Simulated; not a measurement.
**Run report: Gd, single-point calculation**

System: Gd (Fm-3m, 1 atom in the cell).
Method: DFT, PBE, all-electron LAPW, scalar-relativistic.

The structure derives from a Materials Project entry. It belongs to a series of runs on one base structure; here: spiral at q = 0, LAPW. Figures and captions count atoms from 1; the log counts them from 0 in places.

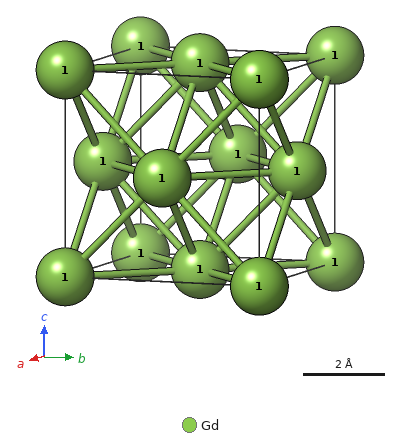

The structure (ball-and-stick view of the cell 4 times as large as that of the calculation, set on its symmetry axes, seen slightly off an axis; atoms are numbered from 1 in the order of the input). An atom can appear more than once, as a periodic image. Near neighbours in the periodic cell (some may lie outside the picture): Gd has 12 Gd at 3.66 Å.

Key numbers:

```json
{"quantity": "outcome", "value": "converged"}
{"quantity": "space group (tolerance 0.01 Å)", "value": "Fm-3m (225)"}
{"quantity": "electrons in bands (core shells apart)", "value": "28"}
{"quantity": "free energy", "value": "−306693.2361 eV"}
{"quantity": "Fermi energy", "value": "13.603 eV"}
{"quantity": "net moment of the cell", "value": "7.51 μB"}
{"quantity": "integrated absolute moment", "value": "7.51 μB"}
{"quantity": "hardware", "value": "2 threads of AMD EPYC (Zen 5), 32 GiB of memory available, shared host"}
{"quantity": "wall time", "value": "22 s (CPU time 43 s)"}
{"quantity": "peak memory", "value": "0.55 GiB"}
```

Notes:

The program warns: the state was not tested for a lower one.

Input file:
```yaml
crystal:
  lattice:
    - [0.0, 2.5858190855, 2.5858190855]
    - [2.5858190855, 0.0, 2.5858190855]
    - [2.5858190855, 2.5858190855, 0.0]
  atoms:
    - { symbol: Gd, position: [0.0, 0.0, 0.0], spin: 7.3, spin_axis: [1.0, 0.0, 0.0] }
magnetization:
  noncollinear: true
  spin_spiral: { q: [0.0, 0.0, 0.0] }
kpoints:
  mp_grid: { grid: [12, 12, 12] }
scf:
  occupations: { method: fermi_dirac, width: 0.05 }
hamiltonian:
  xc: pbe
  pseudopotentials: { kind: all_electron, lapw: { basis_error: 0.001 } }
output:
  eigenvalues: false
```

Launch command:
```bash
dft run input.yaml --threads 2 --pin off --max-ram 5120MiB --backend cpu --events-out ev --progress --plain --runs-dir out
```

What the program printed:
```
settings of this run that can trade accuracy for cost: output.eigenvalues: false. Do not mix this run's numbers with those of runs without the same settings; the input reference describes each key
LAPW: plane waves up to 6.212 Å⁻¹, error target 1.0e-3 eV per atom; small_component_spin mean_spin; Gd in spheres of 1.828 Å, 28 of its electrons in bands, Dirac shells [] (how accurate: hamiltonian.pseudopotentials.lapw.basis_error, Limitations)
band count auto-derived: 42 (N_el = 28.0; filled up to band 28; 36 by the electrons, moments and atoms)
Engine: dft, x86_64-unknown-linux-gnu
Pseudopotentials: kind: all_electron
Pseudopotential: Gd, LAPW, valence charge 28, lapw/all_electron/scalar/gaussian/Gd, Koelling and Harmon's equation, gaussian nucleus
Functional definition: PBE
  parameter kappa = 0.804
  parameter beta = 0.06672455060314922
  exchange = pbe_x(kappa = kappa, mu = beta*pi^2/3)
  correlation = pbe_c(beta = beta)
Crystal: 1 atoms, lattice volume = 34.580 Å³
Basis set: ecut = 147.0399012909839 eV, 137 PW (Γ), exchange–correlation at level 2
Bands: 42, of which v1, the nominal top of the filled ones, is band 28 counted from 1 (27 counted from 0)
Symmetry: 48 space group operations
k-points: 72 of 1728
Spin spiral: q = (0, 0, 0) of the reciprocal vectors; moments are told in the frame that turns with it, a site's in that at the site
Non-local potential: Gd, projectors of the file, none
Initial density: superposition of atomic densities (chi_scale 0.1, normalization cell)
Starting moments: Σ|m| = 7.3 μB on 1 of 1 site
Initial wavefunctions: plane waves of lowest kinetic energy (no species holds an atomic orbital)
Functional: x = pbe(κ = 0.804, μ = 0.2195149727645171), c = pbe(β = 0.06672455060314922)
iter 1 solved again at ethr=4.38e-6 eV; its pass at ethr=1.00e-1 eV (dr2=1.23e-3 eV) is discarded
SCF iter   1: F=—  HF=-306693.340838 eV  |F-HF|=—  |Δ(HF+E_count)|=         —  Δρ=1.35e-2  dr2=1.22e-3  dr2_m=1.44e-2  ethr=4.38e-6  |M|=6.92e0 ∫|m|=6.92e0 μB  β_m=0.30  ⟨swp⟩=3.8  Hψ=21353  notcnv=0
preconditioner: auto → Kerker (q_TF=auto, 2.634 Å⁻¹)  [metal: Δε(μ)=0.004 eV  Ē_g=12.087 eV  σ=0.050 eV  W_gap=0.02  n_scr=14 (ndim 8)  ℏωp=25.3 eV  f_vac=0.000  D(μ)=7.39/eV (n_scr^D=136)]
spin=Noncollinear: Kerker preconditioning applied to the charge; magnetization (m_x, m_y, m_z) channels mix plain (no charge-response kernel on spin).
SCF iter   2: F=—  HF=-306693.536059 eV  |F-HF|=—  |Δ(HF+E_count)|=   1.95e-1  Δρ=7.94e-3  dr2=2.38e-2  dr2_m=4.45e-3  ethr=4.36e-6  |M|=7.44e0 ∫|m|=7.44e0 μB  β_m=1.00  ⟨swp⟩=3.4  Hψ=11409  notcnv=0
SCF iter   3: F=—  HF=-306693.283817 eV  |F-HF|=—  |Δ(HF+E_count)|=   2.52e-1  Δρ=5.94e-3  dr2=1.39e-2  dr2_m=1.06e-3  ethr=4.36e-6  |M|=7.56e0 ∫|m|=7.56e0 μB  β_m=1.00  ⟨swp⟩=3.0  Hψ=10207  notcnv=0
SCF iter   4: F=—  HF=-306693.389942 eV  |F-HF|=—  |Δ(HF+E_count)|=   1.06e-1  Δρ=1.90e-2  dr2=6.39e-3  dr2_m=2.87e-2  ethr=4.36e-6  |M|=6.96e0 ∫|m|=6.96e0 μB  β_m=0.30  ⟨swp⟩=3.0  Hψ=10717  notcnv=0
SCF iter   5: F=—  HF=-306693.243024 eV  |F-HF|=—  |Δ(HF+E_count)|=   1.47e-1  Δρ=5.77e-3  dr2=4.52e-3  dr2_m=2.64e-3  ethr=4.36e-6  |M|=7.56e0 ∫|m|=7.56e0 μB  β_m=1.00  ⟨swp⟩=3.0  Hψ=10662  notcnv=0
SCF iter   6: F=—  HF=-306693.230581 eV  |F-HF|=—  |Δ(HF+E_count)|=   1.24e-2  Δρ=2.06e-3  dr2=2.16e-3  dr2_m=7.09e-5  ethr=4.36e-6  |M|=7.59e0 ∫|m|=7.59e0 μB  β_m=1.00  ⟨swp⟩=2.1  Hψ=8841  notcnv=0
iter 7 solved again at ethr=2.15e-7 eV; its pass at ethr=4.36e-6 eV (dr2=6.01e-5 eV) is discarded
SCF iter   7: F=—  HF=-306693.236036 eV  |F-HF|=—  |Δ(HF+E_count)|=         —  Δρ=2.27e-3  dr2=6.01e-5  dr2_m=4.08e-4  ethr=2.15e-7  |M|=7.52e0 ∫|m|=7.52e0 μB  β_m=0.30  ⟨swp⟩=3.2  Hψ=15172  notcnv=0
the basis was enlarged: its passes take 6.7 MiB over the memory plan, 2 of 2 planned eigensolver slots
SCF iter   8: F=—  HF=-306693.235814 eV  |F-HF|=—  |Δ(HF+E_count)|=   2.22e-4  Δρ=8.96e-4  dr2=3.80e-5  dr2_m=6.36e-5  ethr=2.15e-7  |M|=7.54e0 ∫|m|=7.54e0 μB  β_m=1.00  ⟨swp⟩=3.0  Hψ=9321  notcnv=0
SCF iter   9: F=—  HF=-306693.236165 eV  |F-HF|=—  |Δ(HF+E_count)|=   3.51e-4  Δρ=7.12e-4  dr2=1.84e-5  dr2_m=4.02e-5  ethr=1.36e-7  |M|=7.52e0 ∫|m|=7.52e0 μB  β_m=0.30  ⟨swp⟩=3.0  Hψ=9296  notcnv=0
SCF iter  10: F=—  HF=-306693.236098 eV  |F-HF|=—  |Δ(HF+E_count)|=   6.73e-5  Δρ=3.93e-4  dr2=3.27e-6  dr2_m=1.22e-5  ethr=6.58e-8  |M|=7.52e0 ∫|m|=7.52e0 μB  β_m=0.30  ⟨swp⟩=2.0  Hψ=9052  notcnv=0
Mixer restart at iter 10: flushing history
spin-set hold released at iteration 10 (site moments contracting): the magnetisation degrees of freedom join the quasi-Newton model from the next iteration; the mixer history was flushed
SCF iter  11: F=—  HF=-306693.236111 eV  |F-HF|=—  |Δ(HF+E_count)|=   1.27e-5  Δρ=8.91e-5  dr2=1.18e-6  dr2_m=6.29e-7  ethr=1.17e-8  |M|=7.53e0 ∫|m|=7.53e0 μB  β_m=0.25  ⟨swp⟩=3.0  Hψ=9404  notcnv=0
SCF iter  12: F=—  HF=-306693.236091 eV  |F-HF|=—  |Δ(HF+E_count)|=   1.95e-5  Δρ=2.50e-4  dr2=1.12e-6  dr2_m=4.96e-6  ethr=4.20e-9  |M|=7.52e0 ∫|m|=7.52e0 μB  β_m=0.23  ⟨swp⟩=3.0  Hψ=9380  notcnv=0
SCF iter  13: F=—  HF=-306693.236098 eV  |F-HF|=—  |Δ(HF+E_count)|=   6.70e-6  Δρ=1.67e-4  dr2=4.28e-7  dr2_m=2.21e-6  ethr=4.02e-9  |M|=7.52e0 ∫|m|=7.52e0 μB  β_m=0.26  ⟨swp⟩=3.0  Hψ=9272  notcnv=0
SCF iter  14: F=—  HF=-306693.236106 eV  |F-HF|=—  |Δ(HF+E_count)|=   8.60e-6  Δρ=9.05e-5  dr2=7.38e-8  dr2_m=6.49e-7  ethr=1.53e-9  |M|=7.52e0 ∫|m|=7.52e0 μB  β_m=0.55  ⟨swp⟩=3.0  Hψ=9403  notcnv=0
SCF iter  15: F=—  HF=-306693.236111 eV  |F-HF|=—  |Δ(HF+E_count)|=   4.82e-6  Δρ=3.08e-5  dr2=1.48e-8  dr2_m=7.52e-8  ethr=2.64e-10  |M|=7.51e0 ∫|m|=7.51e0 μB  β_m=0.78  ⟨swp⟩=3.8  Hψ=9927  notcnv=0
SCF iter  16: F=—  HF=-306693.236112 eV  |F-HF|=—  |Δ(HF+E_count)|=   9.37e-7  Δρ=1.69e-5  dr2=1.61e-8  dr2_m=2.25e-8  ethr=5.28e-11  |M|=7.51e0 ∫|m|=7.51e0 μB  β_m=0.89  ⟨swp⟩=4.0  Hψ=10184  notcnv=0
SCF iter  17: F=-306693.236113 eV  HF=-306693.236113 eV  |F-HF|=2.77e-8  |Δ(HF+E_count)|=   3.82e-7  Δρ=7.18e-6  dr2=1.48e-8  dr2_m=4.08e-9  ethr=5.28e-11  |M|=7.51e0 ∫|m|=7.51e0 μB  ⟨swp⟩=4.0  Hψ=10335  notcnv=0
SCF 1 converged in 17 iterations: F = -306693.236113 eV  dr2 = 1.48e-8
```

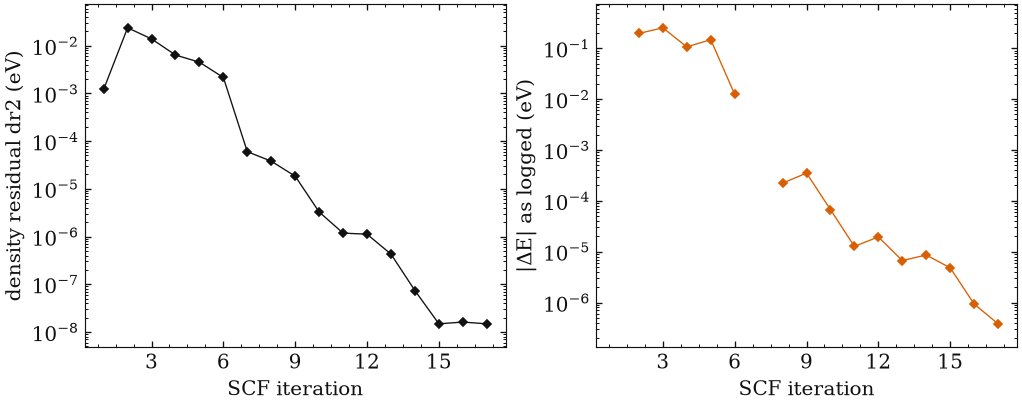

Convergence of the self-consistent field: density residual dr2 and size of the energy change against the SCF iteration. The residual comes down, with one marked jump up, by a factor of about 20, at step 2.

```
WARN: this state was not checked for a lower one beside it: the run's test of it (scf.lower_state_search) could not run behind this SCF: none is made under non-collinear spin (noncollinear)
SCF converged after 17 iterations
Magnetization: |M| = 7.5108 μB,  M = (+7.5108, +0.0000, +0.0000) μB
Absolute magnetization: 7.5108 μB (∫|m|)
  site 0: m = (+7.3842, +0.0000, +0.0000) μB, |m| = 7.3842 μB  (R = 1.83 Å)
Free energy (F): -306693.236113 eV
Harris-Foulkes:  -306693.236113 eV  (|F-HF|=2.77e-8)
Internal energy: -306693.212041 eV  (E = F + TS)
E sigma→0 (E₀):  -306693.224077 eV
Entropy (-TS):   -0.024071 eV (-24.071 meV/atom)
Fermi energy:    13.603069 eV
--- Per-component energies (eV) ---
  E_band       = -1278.648485
  E_kinetic    = 333371.991135
  E_xc         = -6804.550134
  E_electrostatic = -633260.653042  (all electrons and nuclei)
  E_smearing   = -0.024071  (= −TS)
  E_closure    = 0.000000  (closes the sum)
  E_atoms      = -306679.178813  (free atoms, spherical and without spin; not in F)
  Σ components = -306693.236113   (vs F -306693.236113, Δ=0.00e0)
  Basis errors (estimates in eV, not in F): energy 2.0e-4 per atom: plane waves 1.6e-4 (8.3e-5 summed), levels above the bands 1.8e-30, relativity 2.3e-8, radial functions 4.4e-5, core shells 1.6e-7; eigenvalues (radial functions only) 1.1e-6; not estimated: angular momenta, meshes, grids; target (lapw.basis_error) 1.0e-3; muffin-tin radii Gd 1.828 Å
settings of this run that can trade accuracy for cost: output.eigenvalues: false. Do not mix this run's numbers with those of runs without the same settings; the input reference describes each key
```
